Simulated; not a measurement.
# CFI2 radical: single points with varied inputs

Aim: run CFI2 radical under a spread of inputs, and see what each costs and gives.

Computed with an electronic-structure code, Gaussian basis. Level: the settings change from run to run.

**1. The relaxed structure**

The geometry comes from an earlier relaxation with PBE0-D4 in a triple-zeta def2 set; it is a stationary point. I takes a core potential in def2 sets; no spin-orbit term is included.

SMILES `F[C](I)I`, 4 atoms, charge 0, spin multiplicity 2.

Atoms are counted from 1 here; the program's logs count them from 0.

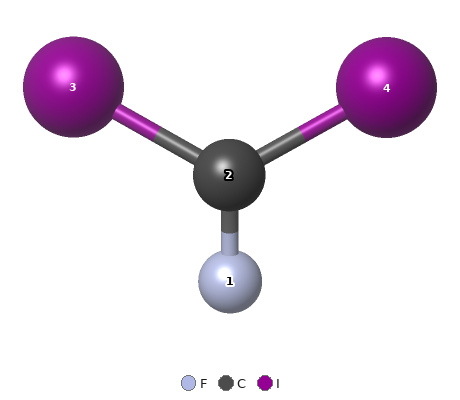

The structure; fluorine light blue, carbon dark grey, iodine purple; atoms are numbered from 1 in the order of the file.

**2. revPBE0/x2c-TZVPPall**

Contents of in.yaml:

```yaml
crystal:
  periodic: [false, false, false]
  atoms:
    - {symbol: F, position_ang: [1.420372, -0.169762, 0.280323]}
    - {symbol: C, position_ang: [0.161463, 0.213855, 0.172733]}
    - {symbol: I, position_ang: [-1.168199, -0.959307, 1.267707]}
    - {symbol: I, position_ang: [-0.358237, 0.854915, -1.740962]}
basis:
  gaussian: {orbitals: x2c-TZVPPall}
magnetization: {spin_polarized: true, initial_magnetization: 1}
hamiltonian: {xc: {name: revPBE0}}
output: {forces: true}
```

Launch:

```sh
> dft run in.yaml --threads 4 --pin off --events-out ev --progress --plain --max-ram 10444MiB
```

Standard output:

```text
Functional definition: revPBE0
  name "revPBE0"
  cite "Zhang & Yang, Phys. Rev. Lett. 80, 890 (1998) doi:10.1103/PhysRevLett.80.890"
  cite "Adamo & Barone, J. Chem. Phys. 110, 6158 (1999) doi:10.1063/1.478522"
  cite "Perdew, Burke & Ernzerhof, Phys. Rev. Lett. 77, 3865 (1996) doi:10.1103/PhysRevLett.77.3865"
  parameter a = 0.25
  parameter kappa = 1.245
  parameter beta = 0.06672455060314922
  exchange = (1 - a)*pbe_x(kappa = kappa, mu = beta*pi^2/3) + a*exact_x
  correlation = pbe_c(beta = beta)
1627 factors; integrals over basis functions are off by at most 5.4e-4 eV
mean field evaluation 1: about -391006.2254 eV, gradient 1.7e1 eV
mean field evaluation 2: about -391003.8384 eV, gradient 3.1e1 eV
mean field evaluation 4: about -391007.5073 eV, gradient 1.9e0 eV
mean field evaluation 8: about -391007.5731 eV, gradient 3.0e-1 eV
mean field evaluation 16: about -391007.5745 eV, gradient 8.2e-4 eV
mean field -391007.57454969 eV, -14369.2633302481 hartree, gradient 8.0e-5 eV, S^2 0.757597; 0 other end points of the search recorded, 0 dependent functions left out
the calculation of the forces begins
reference -391007.57457307 eV, -14369.2633311072 hartree; 61, 60 occupied and 121, 122 virtual orbitals, 1627 factors
Total energy: -391007.57457307 eV, -14369.2633311072 hartree
Relativity: scalar
Atom 0 at     1.420372    -0.169762     0.280323 Å, force     0.218149    -0.059325     0.022955 eV/Å
Atom 1 at     0.161463     0.213855     0.172733 Å, force    -0.065260     0.093579     0.038859 eV/Å
Atom 2 at    -1.168199    -0.959307     1.267707 Å, force    -0.114626    -0.102648     0.110918 eV/Å
Atom 3 at    -0.358237     0.854915    -1.740962 Å, force    -0.038264     0.068393    -0.172732 eV/Å
Dipole moment:    -0.121552    -0.022430    -0.046248 e Å
```

Wall time 10 s (4 threads of Arm Neoverse V1, shared host); peak memory 0.92 GiB.

Largest force 0.227 eV/Å, dipole 0.63 D, ⟨S²⟩ 0.758.

**3. B2PLYP/STO-3G**

Set apart from the defaults: multiplicity 4, a grid of angular degree 11.

Changes to in.yaml since step 2:

```diff
@@ -8,5 +8,5 @@
 basis:
-  gaussian: {orbitals: x2c-TZVPPall}
-magnetization: {spin_polarized: true, initial_magnetization: 1}
-hamiltonian: {xc: {name: revPBE0}}
+  gaussian: {orbitals: STO-3G, final_grid: {core_spheres: 5, valence_spheres: 4, degree: 11}}
+magnetization: {spin_polarized: true, initial_magnetization: 3}
+hamiltonian: {xc: {name: B2PLYP}}
 output: {forces: true}
```

Launched as before.

Standard output, cut to the lines that bear on the results:

```text
Functional definition: B2PLYP
  name "B2PLYP"
  cite "Grimme, J. Chem. Phys. 124, 034108 (2006) doi:10.1063/1.2148954"
  cite "Becke, Phys. Rev. A 38, 3098 (1988) doi:10.1103/PhysRevA.38.3098"
  cite "Lee, Yang & Parr, Phys. Rev. B 37, 785 (1988) doi:10.1103/PhysRevB.37.785"
[...]
723 factors; integrals over basis functions are off by at most 2.9e-5 eV
[...]
mean field -376612.32082244 eV, -13840.2475132251 hartree, gradient 6.8e-6 eV, S^2 3.751673; 6 other end points of the search recorded, 0 dependent functions left out
38 core orbitals not correlated: weight in the atoms' cores, before any rotation towards them, 1.000 or more for the frozen orbitals, at most 0.000 for the correlated occupied ones
reference -376612.32085659 eV, -13840.2475144801 hartree; 24, 21 occupied and 2, 5 virtual orbitals, 723 factors
second order -2.50707654 eV of doubles, -0.00000000 eV of singles
[...]
Total energy: -376612.99776726 eV, -13840.2723904882 hartree
Atom 0 at     1.420372    -0.169762     0.280323 Å, force     3.024133    -0.055733     0.780518 eV/Å
Atom 1 at     0.161463     0.213855     0.172733 Å, force     3.083106     0.634194     1.212419 eV/Å
Atom 2 at    -1.168199    -0.959307     1.267707 Å, force    -4.166260    -2.781418     3.136524 eV/Å
Atom 3 at    -0.358237     0.854915    -1.740962 Å, force    -1.940979     2.202957    -5.129461 eV/Å
Dipole moment:     0.016156     0.022210     0.017742 e Å
```

Run time: 3.7 s. Hardware: 4 threads of Arm Neoverse V1, shared host.

Largest force 5.910 eV/Å, dipole 0.16 D, ⟨S²⟩ 3.752.

**4. revPBE/def2-TZVPD**

This run has charge +1, multiplicity 1.

Changes to in.yaml since step 3:

```diff
@@ -8,5 +8,5 @@
 basis:
-  gaussian: {orbitals: STO-3G, final_grid: {core_spheres: 5, valence_spheres: 4, degree: 11}}
-magnetization: {spin_polarized: true, initial_magnetization: 3}
-hamiltonian: {xc: {name: B2PLYP}}
+  gaussian: {orbitals: def2-TZVPD}
+total_charge: 1
+hamiltonian: {xc: {name: revPBE}}
 output: {forces: true}
```

Same command.

Standard output, cut to the lines that bear on the results:

```text
Functional definition: revPBE
  name "revPBE"
  cite "Zhang & Yang, Phys. Rev. Lett. 80, 890 (1998) doi:10.1103/PhysRevLett.80.890"
  cite "Perdew, Burke & Ernzerhof, Phys. Rev. Lett. 77, 3865 (1996) doi:10.1103/PhysRevLett.77.3865"
[...]
1199 factors; their error is unknown
[...]
mean field -19948.86474936 eV, -733.1072577127 hartree, gradient 9.0e-6 eV, S^2 0.000000; 3 other end points of the search recorded, 0 dependent functions left out
[...]
reference -19948.86479984 eV, -733.1072595681 hartree; 32, 32 occupied and 163, 163 virtual orbitals, 1199 factors
Total energy: -19948.86479984 eV, -733.1072595681 hartree
Atom 0 at     1.420372    -0.169762     0.280323 Å, force    -0.529501     1.040363     0.484791 eV/Å
Atom 1 at     0.161463     0.213855     0.172733 Å, force     0.038158    -2.378468    -1.423939 eV/Å
Atom 2 at    -1.168199    -0.959307     1.267707 Å, force     0.308633     0.810080     0.235697 eV/Å
Atom 3 at    -0.358237     0.854915    -1.740962 Å, force     0.182709     0.528025     0.703452 eV/Å
Dipole moment:    -0.058130    -0.027888    -0.032466 e Å
```

Wall time 4.4 s (4 threads of Arm Neoverse V1, shared host); peak memory 0.44 GiB.

Largest force 2.772 eV/Å.

**5. BHLYP/x2c-TZVPPall**

Set apart from the defaults: atoms shaken by 0.08 Å, D3(BJ) with three-body dispersion.

Contents of in.yaml:

```yaml
crystal:
  periodic: [false, false, false]
  atoms:
    - {symbol: F, position_ang: [1.423691, -0.086616, 0.267505]}
    - {symbol: C, position_ang: [0.105695, 0.250512, 0.309151]}
    - {symbol: I, position_ang: [-1.110443, -0.932106, 1.353702]}
    - {symbol: I, position_ang: [-0.482474, 0.937125, -1.812243]}
basis:
  gaussian: {orbitals: x2c-TZVPPall}
magnetization: {spin_polarized: true, initial_magnetization: 1}
hamiltonian: {xc: {name: BHLYP}, dispersion: d3bjatm}
output: {forces: true}
```

Launched as before.

Standard output, cut to the lines that bear on the results:

```text
Functional definition: BHLYP
  name "BHLYP"
  cite "Becke, J. Chem. Phys. 98, 1372 (1993) doi:10.1063/1.464304"
  cite "Becke, Phys. Rev. A 38, 3098 (1988) doi:10.1103/PhysRevA.38.3098"
  cite "Lee, Yang & Parr, Phys. Rev. B 37, 785 (1988) doi:10.1103/PhysRevB.37.785"
[...]
1621 factors; integrals over basis functions are off by at most 8.1e-4 eV
[...]
mean field -391015.15916062 eV, -14369.5420595585 hartree, gradient 5.4e-5 eV, S^2 0.762044; 0 other end points of the search recorded, 0 dependent functions left out
[...]
reference -391015.15929771 eV, -14369.5420645967 hartree; 61, 60 occupied and 121, 122 virtual orbitals, 1621 factors
Total energy: -391015.38441638 eV, -14369.5503375551 hartree
Relativity: scalar
Atom 0 at     1.423691    -0.086616     0.267505 Å, force    -1.957585     0.320381     0.317535 eV/Å
Atom 1 at     0.105695     0.250512     0.309151 Å, force     2.289593     1.094739    -2.840532 eV/Å
Atom 2 at    -1.110443    -0.932106     1.353702 Å, force    -0.721553    -0.837863     0.689702 eV/Å
Atom 3 at    -0.482474     0.937125    -1.812243 Å, force     0.389544    -0.577257     1.833294 eV/Å
Dipole moment:    -0.227571    -0.139446     0.155553 e Å
```

Run time: 11 s. Hardware: 4 threads of Arm Neoverse V1, shared host; peak memory 0.92 GiB.

Largest force 3.809 eV/Å, dipole 1.48 D, ⟨S²⟩ 0.762.

**6. r2SCAN0/ANO-RCC-VTZP**

Set apart from the defaults: a grid of angular degree 11, D3(BJ) dispersion.

Contents of in.yaml:

```yaml
crystal:
  periodic: [false, false, false]
  atoms:
    - {symbol: F, position_ang: [1.420372, -0.169762, 0.280323]}
    - {symbol: C, position_ang: [0.161463, 0.213855, 0.172733]}
    - {symbol: I, position_ang: [-1.168199, -0.959307, 1.267707]}
    - {symbol: I, position_ang: [-0.358237, 0.854915, -1.740962]}
basis:
  gaussian: {orbitals: ANO-RCC-VTZP, final_grid: {core_spheres: 5, valence_spheres: 4, degree: 11}}
magnetization: {spin_polarized: true, initial_magnetization: 1}
hamiltonian: {xc: {name: r2SCAN0}, dispersion: d3bj}
output: {forces: true}
```

Same command.

Standard output, cut to the lines that bear on the results:

```text
Warning: the engine holds no damping parameters fitted to this dispersion correction and functional, so the run takes those fitted to r2scan0 beside the three-body term, which d3bj leaves out (hamiltonian.dispersion, under Limitations)
Functional definition: r2SCAN0
  name "r2SCAN0"
  cite "Bursch, Neugebauer, Ehlert & Grimme, J. Chem. Phys. 156, 134105 (2022) doi:10.1063/5.0086040"
  cite "Furness, Kaplan, Ning, Perdew & Sun, J. Phys. Chem. Lett. 11, 8208 (2020) doi:10.1021/acs.jpclett.0c02405"
  cite "Furness, Kaplan, Ning, Perdew & Sun, J. Phys. Chem. Lett. 11, 9248 (2020) doi:10.1021/acs.jpclett.0c03077"
  parent r2scan
[...]
1526 factors; integrals over basis functions are off by at most 9.7e-4 eV
[...]
mean field -391005.29483415 eV, -14369.1795522470 hartree, gradient 5.2e-5 eV, S^2 0.761555; 0 other end points of the search recorded, 0 dependent functions left out
[...]
reference -391005.29485155 eV, -14369.1795528865 hartree; 61, 60 occupied and 135, 136 virtual orbitals, 1526 factors
Total energy: -391005.33661163 eV, -14369.1810875413 hartree
Relativity: scalar
Atom 0 at     1.420372    -0.169762     0.280323 Å, force    -0.183667     0.050044    -0.019269 eV/Å
Atom 1 at     0.161463     0.213855     0.172733 Å, force     0.120150    -0.060254    -0.003988 eV/Å
Atom 2 at    -1.168199    -0.959307     1.267707 Å, force     0.031204     0.003863     0.013689 eV/Å
Atom 3 at    -0.358237     0.854915    -1.740962 Å, force     0.032314     0.006348     0.009568 eV/Å
Dipole moment:    -0.132183    -0.018608    -0.046806 e Å
```

It took 24 s on 4 threads of Arm Neoverse V1, shared host; peak memory 1.1 GiB.

Largest force 0.191 eV/Å, dipole 0.68 D, ⟨S²⟩ 0.762.

**7. r2SCAN50/ANO-RCC-VTZP**

Set apart from the defaults: atoms shaken by 0.03 Å, a point charge of 0.50 e beside it.

Contents of in.yaml:

```yaml
crystal:
  periodic: [false, false, false]
  atoms:
    - {symbol: F, position_ang: [1.409462, -0.182967, 0.294302]}
    - {symbol: C, position_ang: [0.236950, 0.202545, 0.122545]}
    - {symbol: I, position_ang: [-1.201509, -0.965537, 1.259465]}
    - {symbol: I, position_ang: [-0.370888, 0.863497, -1.763076]}
basis:
  gaussian: {orbitals: ANO-RCC-VTZP, point_charges: [{charge: 0.50, position_ang: [4.948, 0.723, 0.521]}]}
magnetization: {spin_polarized: true, initial_magnetization: 1}
hamiltonian: {xc: {name: r2SCAN50}}
```

Same command.

Standard output, cut to the lines that bear on the results:

```text
Functional definition: r2SCAN50
  name "r2SCAN50"
  cite "Bursch, Neugebauer, Ehlert & Grimme, J. Chem. Phys. 156, 134105 (2022) doi:10.1063/5.0086040"
  cite "Furness, Kaplan, Ning, Perdew & Sun, J. Phys. Chem. Lett. 11, 8208 (2020) doi:10.1021/acs.jpclett.0c02405"
  cite "Furness, Kaplan, Ning, Perdew & Sun, J. Phys. Chem. Lett. 11, 9248 (2020) doi:10.1021/acs.jpclett.0c03077"
  parent r2scan
[...]
1527 factors; integrals over basis functions are off by at most 7.1e-4 eV
[...]
mean field -391003.12389190 eV, -14369.0997715909 hartree, gradient 6.6e-5 eV, S^2 0.765393; 0 other end points of the search recorded, 0 dependent functions left out
reference -391003.12390520 eV, -14369.0997720796 hartree; 61, 60 occupied and 135, 136 virtual orbitals, 1527 factors
Total energy: -391003.12390520 eV, -14369.0997720796 hartree
Relativity: scalar
```

Wall time 32 s (4 threads of Arm Neoverse V1, shared host); peak memory 1.2 GiB.

⟨S²⟩ 0.765.

**8. HSE06/def2-TZVP**

This run has atoms shaken by 0.03 Å, a point charge of 0.50 e beside it, the search for lower states set to light.

Contents of in.yaml:

```yaml
crystal:
  periodic: [false, false, false]
  atoms:
    - {symbol: F, position_ang: [1.429761, -0.113077, 0.297314]}
    - {symbol: C, position_ang: [0.167134, 0.202568, 0.206918]}
    - {symbol: I, position_ang: [-1.186424, -0.980001, 1.274301]}
    - {symbol: I, position_ang: [-0.355396, 0.860885, -1.814178]}
basis:
  gaussian: {orbitals: def2-TZVP, point_charges: [{charge: 0.50, position_ang: [5.322, 0.895, 0.640]}]}
magnetization: {spin_polarized: true, initial_magnetization: 1}
hamiltonian: {xc: {name: HSE06}}
scf: {lower_state_search: light}
output: {forces: true}
```

The command is unchanged.

Standard output, cut to the lines that bear on the results:

```text
Functional definition: HSE06
  name "HSE06"
  cite "Heyd, Scuseria & Ernzerhof, J. Chem. Phys. 118, 8207 (2003) doi:10.1063/1.1564060"
  cite "Krukau, Vydrov, Izmaylov & Scuseria, J. Chem. Phys. 125, 224106 (2006) doi:10.1063/1.2404663"
  cite "Heyd & Scuseria, J. Chem. Phys. 120, 7274 (2004) doi:10.1063/1.1668634"
  cite "Ernzerhof & Perdew, J. Chem. Phys. 109, 3313 (1998) doi:10.1063/1.476928"
  cite "Perdew, Burke & Ernzerhof, Phys. Rev. Lett. 77, 3865 (1996) doi:10.1103/PhysRevLett.77.3865"
  parent pbe
[...]
  # The whole range is PBE's own exchange, as in plane waves. The composition of these papers is wPBEh.
[...]
1172 factors; their error is unknown
67 factors; integrals over basis functions are off by at most 6.0e-7 eV
[...]
mean field -19952.17071403 eV, -733.2287496735 hartree, gradient 4.7e-5 eV, S^2 0.758127; 0 other end points of the search recorded, 0 dependent functions left out
[...]
reference -19952.17074434 eV, -733.2287507873 hartree; 33, 32 occupied and 129, 130 virtual orbitals, 1172 factors
Total energy: -19952.17074434 eV, -733.2287507873 hartree
Atom 0 at     1.429761    -0.113077     0.297314 Å, force     0.573630    -0.359559     0.169324 eV/Å
Atom 1 at     0.167134     0.202568     0.206918 Å, force    -1.023609     0.691107    -1.025764 eV/Å
Atom 2 at    -1.186424    -0.980001     1.274301 Å, force     0.244539     0.042159    -0.135267 eV/Å
Atom 3 at    -0.355396     0.860885    -1.814178 Å, force     0.225225    -0.370203     0.996918 eV/Å
Dipole moment:    -0.243390    -0.094338     0.023218 e Å
```

It took 4.1 s on 4 threads of Arm Neoverse V1, shared host; peak memory 0.55 GiB.

Largest force 1.605 eV/Å, dipole 1.26 D, ⟨S²⟩ 0.758.

**9. The runs in one table**

```tsv
level	charge	multiplicity	geometry	functions	energy (eV)	time
revPBE0/x2c-TZVPPall	0	2	relaxed	182	-391007.575	10 s
B2PLYP/STO-3G	0	4	relaxed	64	-376612.998	3.7 s
revPBE/def2-TZVPD	1	1	relaxed	195	-19948.865	4.4 s
BHLYP/x2c-TZVPPall	0	2	shaken	182	-391015.384	11 s
r2SCAN0/ANO-RCC-VTZP	0	2	relaxed	196	-391005.337	24 s
r2SCAN50/ANO-RCC-VTZP	0	2	shaken, point charge	196	-391003.124	32 s
HSE06/def2-TZVP	0	2	shaken, point charge	162	-19952.171	4.1 s
```

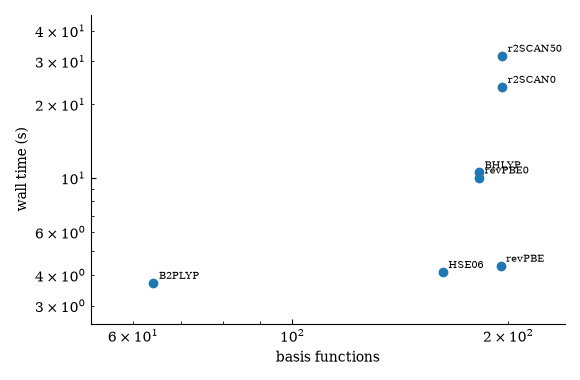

Wall time against the number of basis functions (shared host).

**10. What came out**

| quantity | value |
| --- | --- |
| runs | 7 |
| quickest | B2PLYP/STO-3G, 3.7 s |
| slowest | r2SCAN50/ANO-RCC-VTZP, 32 s |
| spread of total energies, same state and geometry | 2.2 eV |
| dipole, same state and geometry | 0.63 to 0.68 D |

In words: r2SCAN50/ANO-RCC-VTZP took 8 times as long as B2PLYP/STO-3G. The jobs differ in tasks and options as well as level. The totals spread over 2 eV; they can't be compared across methods or bases. At the PBE0-D4/def2-TZVP geometry and in the same state, the sound runs without point charges leave forces up to 0.23 eV/Å (revPBE0/x2c-TZVPPall), against 3.8 eV/Å where the atoms were moved.
